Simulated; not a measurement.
# O (R-3m, 2 atoms in the cell): from the cell to its phonons

Wanted: phonon frequencies of O (R-3m, 2 atoms in the cell) and what follows from them.

Program: an electronic-structure code. Level of theory: DFT PBEsol, scalar-relativistic, plane waves, PseudoDojo norm-conserving pseudopotentials. Results are calculated unless marked as measured.

### 1. Set-up

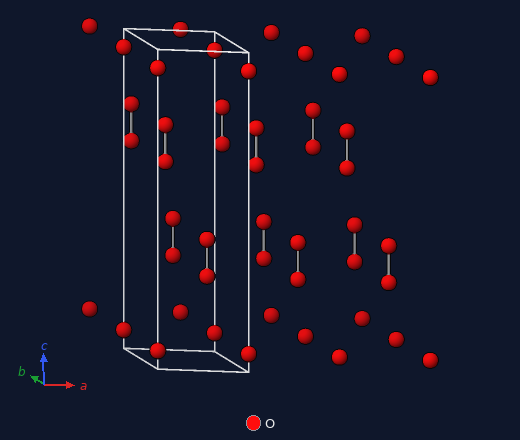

Start, viewed slightly off an axis; oxygen red. 3×2×1 cells are drawn. This picture shows the conventional cell, with its axes. Bonds to atoms that aren't drawn are left out. Some periodic images of atoms are drawn too.

### 2. Coarse relaxation

The start is far from rest, so a relaxation with loose tolerances brings it close first.

The input, input.yaml:

```yaml
crystal:
  lattice:
    - [1.42335, 0.8217715057, 3.4083]
    - [-1.42335, 0.8217715057, 3.4083]
    - [0.0, -1.6435430113, 3.4083]
  atoms:
    - { symbol: O, position: [0.0577, 0.0577, 0.0577], spin: 0.59 }
    - { symbol: O, position: [0.9423, 0.9423, 0.9423], spin: 0.59 }
kpoints:
  mp_grid: { grid: [9, 9, 9] }
hamiltonian:
  xc: pbesol
  pseudopotentials: { kind: nc, accuracy: standard }
scf:
  occupations: { method: gaussian, width: 0.1 }
output:
  forces: true
  stress: true
  eigenvalues: true
  populations: true
magnetization:
  spin_polarized: true
relax:
  adjacent_minimum: "off"
  f_tol: 0.05
  max_steps: 80
  cell: { stress_tol: 0.5 }
```

On the command line:

```
> dft run input.yaml --threads 4 --pin off --max-ram 7168MiB --backend cpu --events-out ev --progress --plain --runs-dir out
```

Numbers of over 12 decimals in the logs are rounded to 6 here.

The program printed:

```text
The last accepted step is kept in <dir> (removed where the run ends without a failure and the disk answers)
Engine: dft, aarch64-unknown-linux-gnu
Pseudopotentials: kind: nc
[...]
- [1.775996, 1.025372, 3.943121]
    - [-1.775996, 1.025372, 3.943121]
    - [0, -2.050744, 3.943121]
  atoms:
    - { symbol: O, position: [0.051084, 0.051084, 0.051084] }
    - { symbol: O, position: [0.948916, 0.948916, 0.948916] }
--- Löwdin populations: 2 sites ---
  site symbol       q [e]    m [muB]
     0      O      5.9468     0.9955
     1      O      5.9468     0.9955
  spilling = 0.008861 (of n_electrons = 12.000000)
[key lines of the parts left out:]
SCF converged after 4 iterations
Magnetization: 2.0000 μB (7.0000 up, 5.0000 down)
Free energy (F): -892.709723 eV
Fermi energy:    -1.288534 eV
P = ⅓ Tr σ = 0.1828 GPa (1.828 kbar)
```

It took 49 s on 4 threads of Arm Neoverse V1, shared host; peak memory 0.62 GiB.

Relaxation path:

| step | energy less that of the first step (eV) | largest force component (eV/Å) | pressure (GPa) | volume (Å³) |
| --- | --- | --- | --- | --- |
| 1 | 0.0000 | 2.1248 | 12.68 | 23.92 |
| 2 | -0.1312 | 0.5877 | 4.83 | 27.13 |
| 3 | -0.1750 | 0.0684 | 0.80 | 30.45 |
| 4 | -0.1767 | 0.0349 | -0.10 | 31.38 |
| 5* | -0.2091 | 0.0368 | 1.63 | 31.38 |
| 6 | -0.2267 | 0.0440 | 1.07 | 33.39 |
| 7 | -0.2395 | 0.0691 | 0.26 | 37.26 |
| 8 | -0.2394 | 0.0327 | 0.05 | 37.81 |
| 9* | -0.2509 | 0.0329 | 0.58 | 37.81 |
| 10 | -0.2558 | 0.0090 | 0.33 | 39.93 |
| 11 | -0.2559 | 0.1532 | 0.05 | 44.59 |
| 12 | -0.2576 | 0.0083 | 0.00 | 43.08 |
| 13* | -0.2624 | 0.0083 | 0.18 | 43.08 |

Relaxation steps marked * repeat the geometry before them on a plane-wave basis chosen anew for their cell, so energy and pressure can jump there.

The run keeps the 12 symmetry operations that it works with, so distortions that break them were not tested.

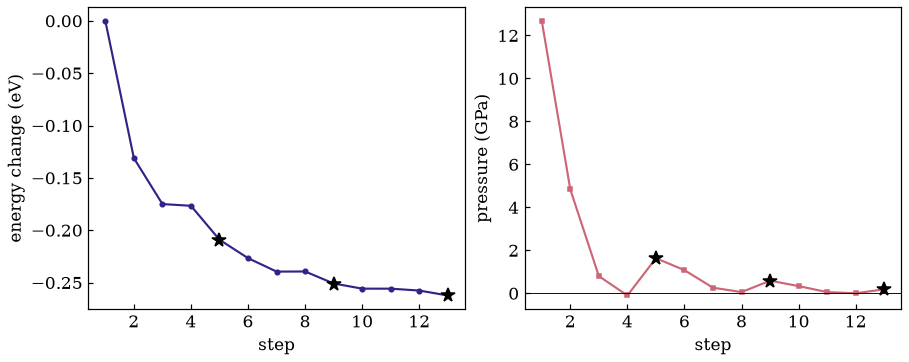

Energy and pressure along the relaxation. Stars mark steps on a basis chosen anew.

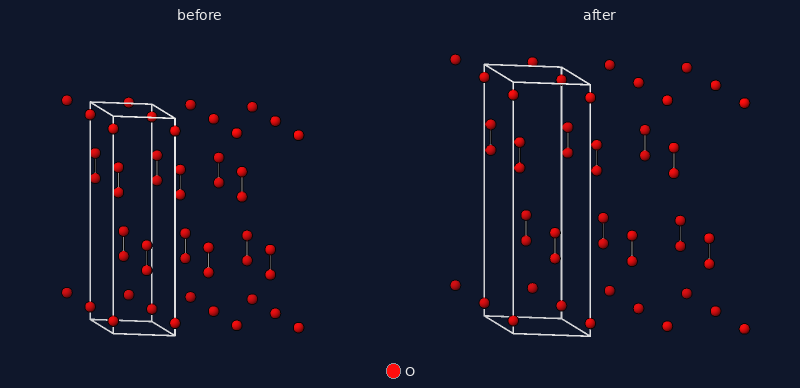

Before and after, at one scale. Bonds to atoms that aren't drawn are left out.

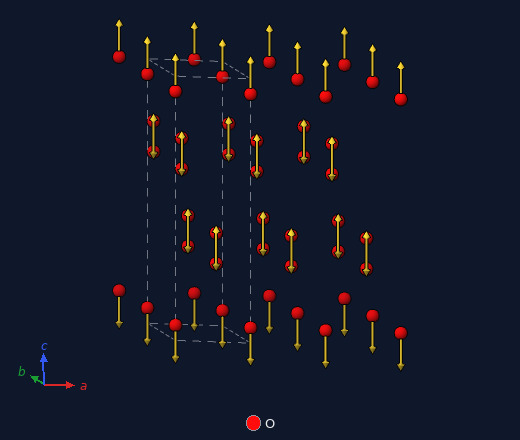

Displacements in the relaxation, exaggerated, measured against the changing cell; the longest in the cell stands for 0.08 Å. Bonds to atoms that aren't drawn are left out. 3×2×1 conventional cells are drawn. Some periodic images of atoms are drawn too.

| cell as run | before | after | change |
| --- | --- | --- | --- |
| a (Å) | 3.784 | 4.445 | +17.5 % |
| b (Å) | 3.784 | 4.445 | +17.5 % |
| c (Å) | 3.784 | 4.445 | +17.5 % |
| α (°) | 44.19 | 47.11 | +6.6 % |
| β (°) | 44.19 | 47.11 | +6.6 % |
| γ (°) | 44.19 | 47.11 | +6.6 % |
| volume (Å³/atom) | 11.96 | 21.54 | +80.1 % |

The atoms that moved most (Å, as changes of fractional coordinates times the final cell):

| atom | dx | dy | dz | length |
| --- | --- | --- | --- | --- |
| O1 | 0.000 | 0.000 | -0.078 | 0.078 |
| O2 | 0.000 | 0.000 | 0.078 | 0.078 |

Final coordinates:

```cif
data_structure
_symmetry_space_group_name_H-M 'P 1'
_symmetry_Int_Tables_number 1
_cell_length_a 4.4445
_cell_length_b 4.4445
_cell_length_c 4.4445
_cell_angle_alpha 47.105
_cell_angle_beta 47.105
_cell_angle_gamma 47.105
_cell_volume 43.08
loop_
_atom_site_label
_atom_site_type_symbol
_atom_site_fract_x
_atom_site_fract_y
_atom_site_fract_z
_atom_site_occupancy
O1 O 0.05108 0.05108 0.05108 1
O2 O 0.94892 0.94892 0.94892 1
```

This step gave:

```yaml
magnetization: 2.000 μB
absolute_magnetization: 2.043 μB
site_moments: 0.5599, 0.5599 μB
pressure: 0.1828 GPa
gap_on_the_k_mesh: 1.621 eV
volume_per_atom: 21.54 Å³
gap_by_spin: 6.314, 6.450 eV
direct_gap_on_mesh: 1.665 eV
```

In this step the volume went from 11.96 to 21.54 Å³/atom.

### 3. Relaxation

Harmonic phonons are second derivatives at a point where the forces vanish, and they are wanted at zero stress, so atoms and cell are relaxed first.

input.yaml, the sections that differ from step 2:

```yaml
crystal:
  lattice:
    - [1.77599621, 1.0253718899, 3.9431214856]
    - [-1.77599621, 1.0253718899, 3.9431214856]
    - [0.0, -2.0507437798, 3.9431214856]
  atoms:
    - { symbol: O, position: [0.0510837163, 0.0510837163, 0.0510837163], spin: 0.62 }
    - { symbol: O, position: [0.9489162837, 0.9489162837, 0.9489162837], spin: 0.62 }
scf:
  occupations: { method: gaussian, width: 0.02 }
relax:
  adjacent_minimum: "off"
  f_tol: 0.005
  max_steps: 80
  cell: { stress_tol: 0.05 }
# kpoints, hamiltonian, output, magnetization: as in step 2
```

The program printed:

```text
[...]
Crystal: 2 atoms, lattice volume = 43.084 Å³
Basis set: ecut = 1142.878222 eV, 3747 PW (Γ), exchange–correlation on 100×100×100 points (8 copies of the dense FFT grid, shifted against one another)
Bands: 11, of which v1, the nominal top of the filled ones, is band 6 counted from 1 (5 counted from 0)
Symmetry: 12 space group operations
[...]
- [1.891136, 1.091848, 4.059389]
    - [-1.891136, 1.091848, 4.059389]
    - [0, -2.183696, 4.059389]
  atoms:
    - { symbol: O, position: [0.049614, 0.049614, 0.049614] }
    - { symbol: O, position: [0.950386, 0.950386, 0.950386] }
--- Löwdin populations: 2 sites ---
  site symbol       q [e]    m [muB]
     0      O      5.9462     0.9954
     1      O      5.9462     0.9954
  spilling = 0.008974 (of n_electrons = 12.000000)
[key lines of the parts left out:]
SCF converged after 5 iterations
Magnetization: 2.0000 μB (7.0000 up, 5.0000 down)
Free energy (F): -892.714500 eV
Fermi energy:    -1.902437 eV
P = ⅓ Tr σ = 0.0280 GPa (0.280 kbar)
```

The job ended after 49 s (4 threads; peak memory 0.76 GiB; 3.1 min of CPU time).

Relaxation path:

| step | energy less that of the first step (eV) | largest force component (eV/Å) | pressure (GPa) | volume (Å³) |
| --- | --- | --- | --- | --- |
| 1 | 0.0000 | 0.0083 | 0.18 | 43.08 |
| 2 | -0.0005 | 0.0013 | 0.16 | 43.64 |
| 3 | 0.0009 | 0.4173 | -0.69 | 48.34 |
| 4 | -0.0015 | 0.0080 | 0.02 | 45.90 |
| 5 | -0.0014 | 0.0033 | 0.00 | 46.62 |
| 6* | -0.0033 | 0.0032 | 0.09 | 46.62 |
| 7 | -0.0036 | 0.0042 | 0.06 | 48.14 |
| 8 | -0.0028 | 0.0108 | -0.01 | 50.61 |
| 9 | -0.0030 | 0.0005 | 0.00 | 50.29 |
| 10* | -0.0048 | 0.0004 | 0.03 | 50.29 |

Relaxation steps marked * repeat the geometry before them on a plane-wave basis chosen anew for their cell, so energy and pressure can jump there. Relaxation step 3 was tried and not accepted.

The run keeps the 12 symmetry operations that it works with, so distortions that break them were not tested.

| conventional cell, symmetrised | before | after | change |
| --- | --- | --- | --- |
| a (Å) | 3.552 | 3.782 | +6.5 % |
| b (Å) | 3.552 | 3.782 | +6.5 % |
| c (Å) | 11.829 | 12.178 | +2.9 % |
| volume (Å³/atom) | 21.54 | 25.15 | +16.7 % |

The atoms that moved most (Å, as changes of fractional coordinates times the final cell):

| atom | dx | dy | dz | length |
| --- | --- | --- | --- | --- |
| O1 | 0.000 | 0.000 | -0.018 | 0.018 |
| O2 | 0.000 | 0.000 | 0.018 | 0.018 |

Final coordinates:

```xyz
2
Lattice="1.8911 1.0918 4.0594 -1.8911 1.0918 4.0594 0.0000 -2.1837 4.0594" Properties=species:S:1:pos:R:3 pbc="T T T"
O     0.0000    0.0000    0.6042
O     0.0000    0.0000   11.5740
```

Numbers from this step:

| Item | Value |
| --- | --- |
| site moments | 0.5596, 0.5596 μB |
| pressure | 0.02798 GPa |
| gap on the k-mesh | 1.820 eV |
| volume per atom | 25.15 Å³ |
| gap by spin | 6.046, 6.682 eV |
| direct gap on mesh | 1.846 eV |

In this step the volume went from 21.54 to 25.15 Å³/atom.

### 4. Bringing the structure to rest

The relaxation is repeated from its end on the same settings, as a check that it has come to rest.

input.yaml, the sections that differ from step 3:

```yaml
crystal:
  lattice:
    - [1.8911362696, 1.0918480343, 4.0593888983]
    - [-1.8911362696, 1.0918480343, 4.0593888983]
    - [0.0, -2.1836960686, 4.0593888983]
  atoms:
    - { symbol: O, position: [0.0496142377, 0.0496142377, 0.0496142377], spin: 0.62 }
    - { symbol: O, position: [0.9503857623, 0.9503857623, 0.9503857623], spin: 0.62 }
output:
  forces: true
  stress: true
  eigenvalues: true
  populations: true
  write_density: true
  write_potential: true
  elf: true
  volumetric_format: npy
# kpoints, hamiltonian, scf, magnetization, relax: as in step 3
```

The program printed:

```text
[...]
Crystal: 2 atoms, lattice volume = 50.292 Å³
Basis set: ecut = 1142.878222 eV, 4463 PW (Γ), exchange–correlation on 108×108×108 points (8 copies of the dense FFT grid, shifted against one another)
Bands: 11, of which v1, the nominal top of the filled ones, is band 6 counted from 1 (5 counted from 0)
Symmetry: 12 space group operations
[...]
- [1.891136, 1.091848, 4.0593888983]
    - [-1.891136, 1.091848, 4.0593888983]
    - [0.0, -2.183696, 4.0593888983]
  atoms:
    - { symbol: O, position: [0.049614, 0.049614, 0.049614] }
    - { symbol: O, position: [0.950386, 0.950386, 0.950386] }
--- Löwdin populations: 2 sites ---
  site symbol       q [e]    m [muB]
     0      O      5.9462     0.9954
     1      O      5.9462     0.9954
  spilling = 0.008974 (of n_electrons = 12.000000)
[key lines of the parts left out:]
SCF converged after 5 iterations
Magnetization: 2.0000 μB (7.0000 up, 5.0000 down)
Free energy (F): -892.714500 eV
Fermi energy:    -1.902434 eV
P = ⅓ Tr σ = 0.0280 GPa (0.280 kbar)
```

It took 13 s on 4 threads; peak memory 0.73 GiB; 49 s of CPU time.

Little changed from the start: no atom moved by 0.005 Å and no cell edge by 0.1 %.

In this step the volume went from 25.15 to 25.15 Å³/atom.

### 5. Tight relaxation

Phonons need a cell at rest on their own settings, so the relaxation is repeated with tight tolerances on forces and stress on the k mesh and occupations of the first response run.

Changes to input.yaml since step 4:

```diff
@@ -28,4 +28,4 @@
   adjacent_minimum: "off"
-  f_tol: 0.005
-  max_steps: 80
-  cell: { stress_tol: 0.05 }
+  f_tol: 0.001
+  max_steps: 60
+  cell: { stress_tol: 0.01 }
```

The program printed:

```text
[...]
Crystal: 2 atoms, lattice volume = 50.292 Å³
Basis set: ecut = 1142.878222 eV, 4463 PW (Γ), exchange–correlation on 108×108×108 points (8 copies of the dense FFT grid, shifted against one another)
Bands: 11, of which v1, the nominal top of the filled ones, is band 6 counted from 1 (5 counted from 0)
Symmetry: 12 space group operations
[...]
- [1.955141, 1.128801, 3.997758]
    - [-1.955141, 1.128801, 3.997758]
    - [0, -2.257602, 3.997758]
  atoms:
    - { symbol: O, position: [0.050377, 0.050377, 0.050377] }
    - { symbol: O, position: [0.949623, 0.949623, 0.949623] }
--- Löwdin populations: 2 sites ---
  site symbol       q [e]    m [muB]
     0      O      5.9460     0.9953
     1      O      5.9460     0.9953
  spilling = 0.009008 (of n_electrons = 12.000000)
[key lines of the parts left out:]
SCF converged after 6 iterations
Magnetization: 2.0000 μB (7.0000 up, 5.0000 down)
Free energy (F): -892.714976 eV
Fermi energy:    -2.078853 eV
P = ⅓ Tr σ = 0.0034 GPa (0.034 kbar)
```

Elapsed: 1.9 min, on 4 threads; peak memory 0.75 GiB; 7.5 min of CPU time.

The steps of the relaxation:

| step | energy less that of the first step (eV) | largest force component (eV/Å) | pressure (GPa) | volume (Å³) |
| --- | --- | --- | --- | --- |
| 1 | 0.0000 | 0.0003 | 0.03 | 50.29 |
| 2 | 0.0000 | 0.0001 | 0.03 | 50.39 |
| 3 | 0.0001 | 0.0014 | -0.01 | 51.62 |
| 4 | 0.0001 | 0.0003 | -0.01 | 51.51 |
| 5 | 0.0010 | 0.3685 | 0.46 | 51.46 |
| 6 | 0.0001 | 0.0009 | 0.00 | 51.47 |
| 7 | 0.0000 | 0.0067 | 0.01 | 51.19 |
| 8 | 0.0000 | 0.0052 | 0.01 | 51.16 |
| 9 | 0.0000 | 0.0006 | 0.00 | 51.21 |
| 10* | -0.0003 | 0.0006 | 0.02 | 51.21 |
| 11 | -0.0003 | 0.0029 | 0.01 | 51.64 |
| 12 | -0.0002 | 0.0090 | -0.01 | 52.16 |
| 13 | -0.0001 | 0.0963 | 0.12 | 52.23 |
| 14 | -0.0001 | 0.0000 | 0.00 | 52.18 |
| 15 | -0.0001 | 0.0022 | 0.00 | 52.33 |
| 16 | -0.0001 | 0.0022 | 0.00 | 52.43 |
| 17 | -0.0001 | 0.0006 | 0.00 | 52.44 |
| 18* | -0.0004 | 0.0006 | 0.01 | 52.44 |
| 19 | -0.0004 | 0.0085 | 0.02 | 52.56 |
| 20 | -0.0004 | 0.0054 | 0.01 | 52.81 |
| 21 | -0.0003 | 0.0007 | 0.00 | 52.94 |
| 22* | -0.0005 | 0.0007 | 0.00 | 52.94 |

Relaxation steps marked * repeat the geometry before them on a plane-wave basis chosen anew for their cell, so energy and pressure can jump there. Relaxation steps 5, 13 were tried and not accepted.

The run keeps the 12 symmetry operations that it works with, so distortions that break them were not tested.

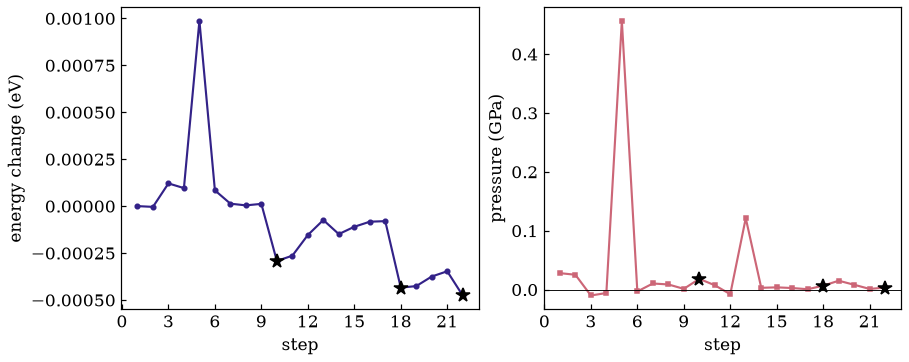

Energy and pressure along the relaxation. Stars mark steps on a basis chosen anew.

| conventional cell, symmetrised | before | after | change |
| --- | --- | --- | --- |
| a (Å) | 3.782 | 3.910 | +3.4 % |
| b (Å) | 3.782 | 3.910 | +3.4 % |
| c (Å) | 12.178 | 11.993 | -1.5 % |
| volume (Å³/atom) | 25.15 | 26.47 | +5.3 % |

Final coordinates:

```
O
1.0
     1.95514    1.12880    3.99776
    -1.95514    1.12880    3.99776
     0.00000   -2.25760    3.99776
O
2
Direct
  0.05038 0.05038 0.05038
  0.94962 0.94962 0.94962
```

Numbers from this step:

```
pressure           : 0.003418 GPa
gap on the k-mesh  : 1.879 eV
volume per atom    : 26.47 Å³
gap by spin        : 5.960, 6.759 eV
direct gap on mesh : 1.893 eV
```

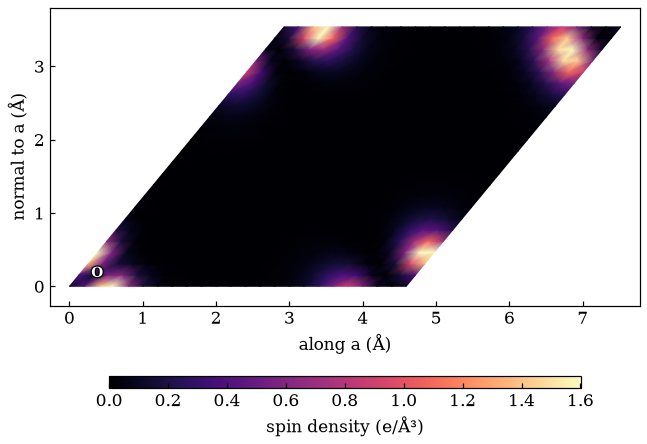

Spin density in the ac plane of the cell as run, not the conventional one, at fractional y = 0.050, with atoms of O within 0.2 Å of it.

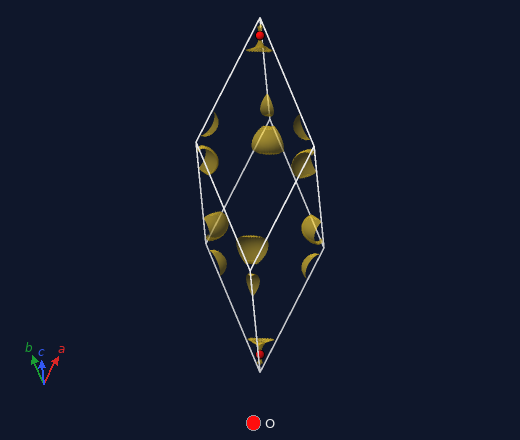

Surface of spin density = 0.21 e/Å³, which holds about 70 % of the integral of its size. Drawn on the cell as run, not the conventional one. Bonds to atoms that aren't drawn are left out.

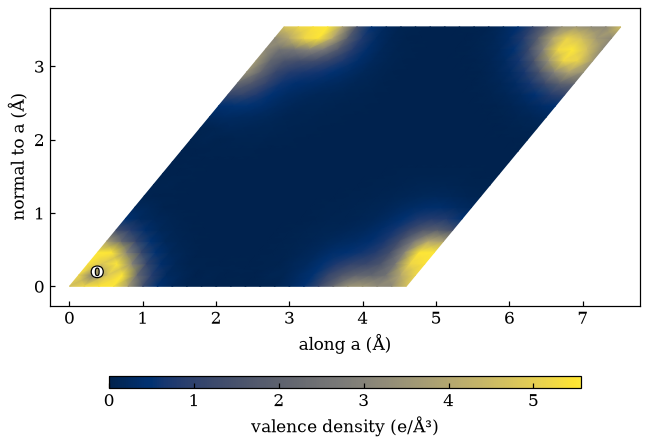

Valence density in the ac plane of the cell as run, not the conventional one, at fractional y = 0.050, with atoms of O within 0.2 Å of it. It is the smooth field of the valence electrons, not physical close to the nuclei.

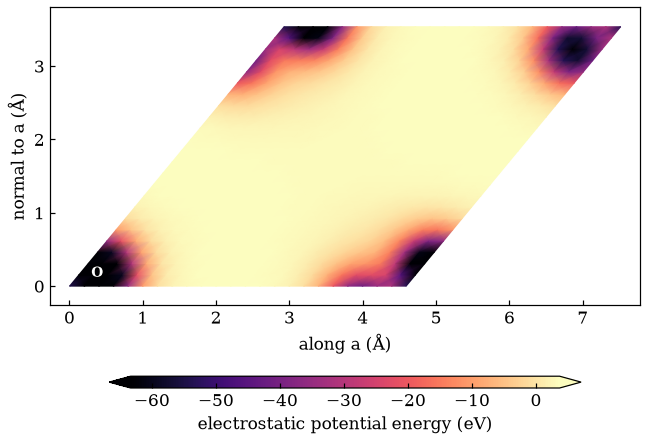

Electrostatic potential energy in the ac plane of the cell as run, not the conventional one, at fractional y = 0.050, with atoms of O within 0.2 Å of it. With pseudopotentials it is smooth inside the atoms' cores, unlike the true potential.

The largest force component left is 0.71 meV/Å and the pressure is 0.003 GPa, within the tolerances set. The cell now holds 26.47 Å³/atom.

[end of part 1 of 2]

[Logs are printed without paths, hosts, clocks, repeated set-up lines and the standing remarks that a program may print on its own settings, such as how far it seeks lower states.]

[Hosts, paths, dates, database ids (printed as entryN), source tags and the programs' standing remarks are cut or masked in the printed files.]
